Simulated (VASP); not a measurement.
# K2NiF4: cell size against the level of theory, part 3 of 3

Aim: relax K2NiF4 at several levels and hold each cell against experiment. The start is a cell from a database of measured crystal structures.

VASP 6.6.1, plane waves and PAW; the level of theory is named at each step.

Still holding for the runs below: The cell holds one magnetic atom, so no antiferromagnetic order fits into it. The valence top and the conduction bottom belong to opposite spins.

So far. Step 3 (Relaxation with LDA): It ends at 13.80 Å³/atom, -8.3 % from the start, with 0.05 GPa left. The conventional cell has a = 3.903 and c = 12.688 Å. Step 4 (Relaxation with PBE): It ends at 15.76 Å³/atom, +4.7 % from the start, with 0.02 GPa left. The conventional cell has a = 4.084 and c = 13.229 Å.

## Step 5: Relaxation with r2SCAN

This step: r2SCAN, spin-polarised from a ferromagnetic start (one magnetic atom a cell); plane waves and PAW (K_sv, Ni, F) (VASP 6.6.1).

r2SCAN adds the kinetic-energy density, costs more than a GGA and is run with LASPH.

The input, INCAR:

```
SYSTEM = K2NiF4
PREC = Accurate
ENCUT = 560
EDIFF = 1E-06
NELM = 100
ISMEAR = -1
SIGMA = 0.05
LREAL = .FALSE.
ALGO = Normal
METAGGA = R2SCAN
LASPH = .TRUE.
NBANDS = 39
ISPIN = 2
MAGMOM = 0 0 1 0 0 0 0
LMAXMIX = 4
LORBIT = 11
LWAVE = .FALSE.
LCHARG = .FALSE.
KPAR = 2
IBRION = 2
NSW = 60
ISIF = 3
EDIFFG = -0.01
```

The input, POSCAR:

```
K2NiF4
1.0
    0.0000000000     -4.0130000000      0.0000000000
   -4.0130000000      0.0000000000      0.0000000000
    2.0065000000     -2.0065000000     -6.5440000000
K Ni F
2 1 4
Direct
    0.3537700000      0.6462300000      0.2924600000
    0.6462300000      0.3537700000      0.7075400000
    0.0000000000      0.0000000000      0.0000000000
    0.5000000000      0.0000000000      0.0000000000
    0.0000000000      0.5000000000      0.0000000000
    0.1533100000      0.8466900000      0.6933800000
    0.8466900000      0.1533100000      0.3066200000
```

The input, KPOINTS:

```
Automatic mesh
0
Gamma
6 6 6
0 0 0
```

Potentials, in the order of the species: K_sv, Ni and F (PBE family, release 64).

Run with:

```bash
> mpirun -np 2 vasp_std
```

The program printed:

```text
[banner, memory and clock lines left out]
running    2 mpi-ranks, on    1 nodes
[...]
[... a notice as in an earlier step ...]

 LDA part: xc-table for (None), standard interpolation
 POSCAR, INCAR and KPOINTS ok, starting setup
[...]
entering main loop
       N       E                     dE             d eps       ncg     rms          rms(c)
DAV:   1     0.594877057280E+03    0.59488E+03   -0.29073E+04  4680   0.158E+03
DAV:   2    -0.364559801154E+01   -0.59852E+03   -0.56420E+03  4975   0.453E+02
DAV:   3    -0.697449856041E+02   -0.66099E+02   -0.65250E+02  5771   0.158E+02
DAV:   4    -0.738100941327E+02   -0.40651E+01   -0.40390E+01  8032   0.288E+01
[...]
DAV:  15    -0.554507218461E+02   -0.12357E-04   -0.21095E-05  6164   0.320E-02    0.861E-03
DAV:  16    -0.554507203530E+02    0.14930E-05   -0.39942E-06  6272   0.177E-02    0.288E-03
DAV:  17    -0.554507196995E+02    0.65359E-06   -0.76956E-07  4098   0.672E-03
   1 F= -.55450720E+02 E0= -.55450720E+02  d E =-.554507E+02  mag=     2.0000
[... from here on, the cycles between the ionic steps are left out ...]
   2 F= -.55453346E+02 E0= -.55453346E+02  d E =-.262624E-02  mag=     2.0000
   3 F= -.55453432E+02 E0= -.55453432E+02  d E =-.271236E-02  mag=     2.0000
   4 F= -.55453837E+02 E0= -.55453837E+02  d E =-.404688E-03  mag=     2.0000
   5 F= -.55453960E+02 E0= -.55453960E+02  d E =-.528102E-03  mag=     2.0000
   6 F= -.55454041E+02 E0= -.55454041E+02  d E =-.809523E-04  mag=     2.0000
 trial-energy change:   -0.000081  1 .order   -0.000084   -0.000105   -0.000062
 step:   3.0824(harm=  3.0824)  dis= 0.00290  next Energy=   -55.454089 (dE=-0.129E-03)
 reached required accuracy - stopping structural energy minimisation
```

Wall time 41 min (2 MPI ranks of AMD EPYC 7R43, shared host); peak memory 0.81 GiB; 81 min of CPU time.

Parts of OUTCAR (step 5):

```text
  Total        0.0280375      0.0280375     -0.0509169      0.0000000     -0.0000000     -0.0000000
  in kB        0.4309812      0.4309812     -0.7826727      0.0000000     -0.0000000     -0.0000000
  external PRESSURE =       0.0264299 kB  Pullay stress =       0.0000000 kB

 POSITION                                       TOTAL-FORCE (eV/Angst)
 -----------------------------------------------------------------------------------
     -1.99912     -1.99912     -1.89589        -0.000000      0.000000      0.005437
      0.00000     -3.99824     -4.62423         0.000000     -0.000000     -0.005437
     -1.99912     -1.99912     -6.52011         0.000000     -0.000000      0.000000
     -1.99912     -3.99824     -6.52011         0.000000     -0.000000      0.000000
      0.00000     -1.99912     -6.52011         0.000000     -0.000000      0.000000
     -1.99912     -1.99912     -4.51421         0.000000     -0.000000     -0.006216
      0.00000     -3.99824     -2.00591        -0.000000      0.000000      0.006216
 -----------------------------------------------------------------------------------
    total drift:                                0.000000     -0.000000     -0.000000

  FREE ENERGIE OF THE ION-ELECTRON SYSTEM (eV)
  ---------------------------------------------------
  free  energy   TOTEN  =       -55.4540411125 eV

  energy  without entropy=      -55.4540411125  energy(sigma->0) =      -55.45404111

 magnetization (x)
# of ion       s       p       d       tot
------------------------------------------
    1        0.000   0.000   0.000   0.000
    2        0.000   0.000   0.000   0.000
    3        0.010   0.009   1.758   1.777
    4        0.006   0.056   0.000   0.062
    5        0.006   0.056   0.000   0.062
    6        0.002   0.039   0.000   0.042
    7        0.002   0.039   0.000   0.042
--------------------------------------------------
tot          0.027   0.200   1.758   1.985

[... 2 parts as in an earlier step ...]

[... 2 further parts left out ...]
[key lines of the parts left out:]
E-fermi :   1.3324
```

The steps of the relaxation:

```csv
step,energy less that of the first step (eV),largest force (eV/Å),pressure (GPa),volume (Å³)
1,0.0000,0.0780,-0.65,105.39
2,-0.0026,0.0494,-0.06,104.46
3,-0.0027,0.0572,0.05,104.28
4,-0.0031,0.0280,0.03,104.26
5,-0.0032,0.0100,0.00,104.23
6,-0.0033,0.0062,0.00,104.23
```

```csv
"conventional cell, symmetrised",before,after,change
a (Å),4.013,3.998,-0.4 %
b (Å),4.013,3.998,-0.4 %
c (Å),13.088,13.040,-0.4 %
volume (Å³/atom),15.06,14.89,-1.1 %
```

The atoms that moved most (Å, as changes of fractional coordinates times the final cell):

```csv
atom,dx,dy,dz,length
K1,0.000,0.000,0.011,0.011
K2,0.000,0.000,-0.011,0.011
F7,0.000,0.000,-0.007,0.007
F6,0.000,0.000,0.007,0.007
```

Final coordinates:

```cif
data_structure
_symmetry_space_group_name_H-M 'P 1'
_symmetry_Int_Tables_number 1
_cell_length_a 3.9982
_cell_length_b 3.9982
_cell_length_c 7.1067
_cell_angle_alpha 106.338
_cell_angle_beta 73.662
_cell_angle_gamma 90.000
_cell_volume 104.23
loop_
_atom_site_label
_atom_site_type_symbol
_atom_site_fract_x
_atom_site_fract_y
_atom_site_fract_z
_atom_site_occupancy
K1 K 0.35461 0.64539 0.29077 1
K2 K 0.64539 0.35461 0.70923 1
Ni3 Ni 0.00000 0.00000 0.00000 1
F4 F 0.50000 0.00000 0.00000 1
F5 F 0.00000 0.50000 0.00000 1
F6 F 0.15382 0.84618 0.69235 1
F7 F 0.84618 0.15382 0.30765 1
```

Spin moment in the PAW sphere by atom:

```csv
atom,spin moment in the PAW sphere (μB)
K1,0.00
K2,0.00
Ni3,1.78
F4,0.06
F5,0.06
F6,0.04
F7,0.04
```

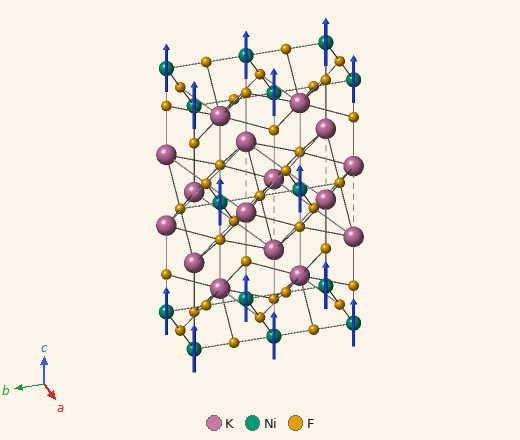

Spin moment in the PAW sphere as arrows, the longest 1.78 μB. Up and down stand for the sign. Arrows give size and sign along the axis of quantisation, drawn up and down the page. 1×2×1 conventional cells are drawn. Some periodic images of atoms are drawn too.

It ends at 14.89 Å³/atom, -1.1 % from the start, with 0.00 GPa left. The conventional cell has a = 3.998 and c = 13.040 Å.

## Step 6: Relaxation with PBEsol + D3(BJ)

This step: PBEsol with D3(BJ), spin-polarised from a ferromagnetic start (one magnetic atom a cell); plane waves and PAW (K_sv, Ni, F) (VASP 6.6.1).

A dispersion term adds the long-range attraction that semilocal functionals lack. D3 with Becke-Johnson damping keeps a finite attraction at short range.

INCAR, as its differences from that of step 5:

```diff
@@ -9,4 +9,4 @@
 ALGO = Normal
-METAGGA = R2SCAN
-LASPH = .TRUE.
+GGA = PS
+IVDW = 12
 NBANDS = 39
@@ -14,2 +14,3 @@
 MAGMOM = 0 0 1 0 0 0 0
+LASPH = .TRUE.
 LMAXMIX = 4
```

POSCAR is that of step 5.

KPOINTS is that of step 5.

Run with:

```bash
> mpirun -np 2 vasp_std
```

The program printed:

```text
[banner, memory and clock lines left out]
running    2 mpi-ranks, on    1 nodes
[...]
[... a notice as in an earlier step ...]

 LDA part: xc-table for (Slater+PW92), standard interpolation
 POSCAR, INCAR and KPOINTS ok, starting setup
[...]
entering main loop
       N       E                     dE             d eps       ncg     rms          rms(c)
[... 17 cycles as in an earlier step ...]
   1 F= -.33475709E+02 E0= -.33475579E+02  d E =-.334757E+02  mag=     1.9996
[... from here on, the cycles between the ionic steps are left out ...]
   2 F= -.33506250E+02 E0= -.33506091E+02  d E =-.305410E-01  mag=     1.9993
   3 F= -.33506707E+02 E0= -.33506540E+02  d E =-.309976E-01  mag=     1.9992
   4 F= -.33509955E+02 E0= -.33509781E+02  d E =-.324846E-02  mag=     1.9990
   5 F= -.33511233E+02 E0= -.33511046E+02  d E =-.452598E-02  mag=     1.9988
   6 F= -.33511262E+02 E0= -.33511076E+02  d E =-.455535E-02  mag=     1.9989
   7 F= -.33511780E+02 E0= -.33511604E+02  d E =-.518322E-03  mag=     1.9990
   8 F= -.33512019E+02 E0= -.33511853E+02  d E =-.757284E-03  mag=     1.9991
   9 F= -.33512026E+02 E0= -.33511859E+02  d E =-.763662E-03  mag=     1.9991
[...]
reached required accuracy - stopping structural energy minimisation
```

Run time: 19 min. Hardware: 2 MPI ranks; peak memory 0.78 GiB.

Parts of OUTCAR (step 6):

```text
 Edisp (eV)   -1.01091

 Edisp (eV)   -1.01097

  Total      -0.02484    -0.02484    -0.03788     0.00000     0.00000     0.00000
  in kB      -0.39429    -0.39429    -0.60128     0.00000     0.00000     0.00000
  external pressure =       -0.46 kB  Pullay stress =        0.00 kB

 POSITION                                       TOTAL-FORCE (eV/Angst)
 -----------------------------------------------------------------------------------
     -1.98279     -1.98279     -1.86623        -0.000000      0.000000      0.006691
      0.00000     -3.96557     -4.55258         0.000000     -0.000000     -0.006691
      0.00000     -0.00000     -0.00000         0.000000     -0.000000      0.000000
      0.00000     -1.98279     -0.00000        -0.000000      0.000000      0.000000
     -1.98279     -0.00000     -0.00000        -0.000000      0.000000      0.000000
     -1.98279     -1.98279     -4.42654        -0.000000      0.000000     -0.009297
      0.00000     -3.96557     -1.99227         0.000000     -0.000000      0.009297
 -----------------------------------------------------------------------------------
    total drift:                                0.000000     -0.000000     -0.000000

  FREE ENERGIE OF THE ION-ELECTRON SYSTEM (eV)
  ---------------------------------------------------
  free  energy   TOTEN  =       -33.5120257875 eV

  energy  without entropy=      -33.5116914506  energy(sigma->0) =      -33.51185862

 magnetization (x)
# of ion       s       p       d       tot
------------------------------------------
    1        0.000   0.000   0.000   0.001
    2        0.000   0.000   0.000   0.001
    3        0.010   0.010   1.677   1.696
    4        0.007   0.073   0.000   0.080
    5        0.007   0.073   0.000   0.080
    6        0.003   0.054   0.000   0.056
    7        0.003   0.054   0.000   0.056
--------------------------------------------------
tot          0.029   0.264   1.677   1.969

[... 2 parts as in an earlier step ...]

[... 2 further parts left out ...]
[key lines of the parts left out:]
E-fermi :   1.4147
```

It ends at 14.42 Å³/atom, -4.2 % from the start, with -0.05 GPa left. The conventional cell has a = 3.966 and c = 12.838 Å. Against plain PBEsol, the dispersion term moves a by -0.9 % and c by -1.1 %.

## Step 7: The cells as a table

This step: relaxed cells at several levels; plane waves and PAW (VASP 6.6.1).

No new run; the numbers come from the runs before.

Lengths are those of the conventional cell; cost is the wall time of each run, as given at its step, times its ranks, without the set-up around it. Results by level, by row:

```csv
level,volume (Å³/atom),change from the start (%),a (Å),c (Å),largest site moment (μB),cost (core minutes)
PBEsol,14.84,-1.4,4.001,12.98,1.698,24.3
LDA,13.8,-8.3,3.903,12.69,1.568,30.1
PBE,15.76,4.7,4.084,13.23,1.714,40.5
r2SCAN,14.89,-1.1,3.998,13.04,1.777,81.4
PBEsol + D3(BJ),14.42,-4.2,3.966,12.84,1.696,37.8
```

## Step 8: Outcome

| Item | Value |
| --- | --- |
| volume, PBEsol | 14.84 Å³/atom |
| volume, LDA | 13.80 Å³/atom |
| volume, PBE | 15.76 Å³/atom |
| volume, r2SCAN | 14.89 Å³/atom |
| volume, PBEsol + D3(BJ) | 14.42 Å³/atom |

What this shows: For K2NiF4 the levels give volumes between 13.80 Å³/atom (LDA) and 15.76 Å³/atom (PBE), a spread of 14.2 %, while the cost of the finished runs spans a factor of 3.3. Against the volume of the start, a cell from experiment, r2SCAN comes nearest (-1.1 %) and LDA lies farthest (-8.3 %); thermal expansion is in that cell alone. Within 2 % of it: PBEsol and r2SCAN. The costs hold the number of ionic steps as well as the price of the functional. Against the listed lengths the levels give a from -2.7 % to +1.8 % and c from -3.1 % to +1.1 %. Adding D3(BJ) to PBEsol changes the volume by -2.8 % (a by -0.9 % and c by -1.1 %). Within 0.02 Å all end in space group I4/mmm; the runs can't lower the symmetry of the start. Only the typed magnetic starts were tried, so the magnetic ground state may differ and with it the other results. Each is a single relaxation on the plane waves of the start cell, so larger changes of volume carry a basis-set error that was not tested here. Zero-point and thermal expansion are not included.

[Lines on the potential files, build, host, timing and source positions are cut from VASP's logs without a mark.]

[Logs are printed without paths, hosts, clocks, repeated set-up lines and the standing remarks that a program may print on its own settings, such as how far it seeks lower states.]

[Hosts, paths, dates, database ids (printed as entryN), source tags and the programs' standing remarks are cut or masked in the printed files.]

[A measured line is paired with the nearest computed mode of its activity, which favours agreement.]

[In band tables of VASP the shares of atoms and orbitals are scaled to a sum of 1 inside the atoms' spheres.]
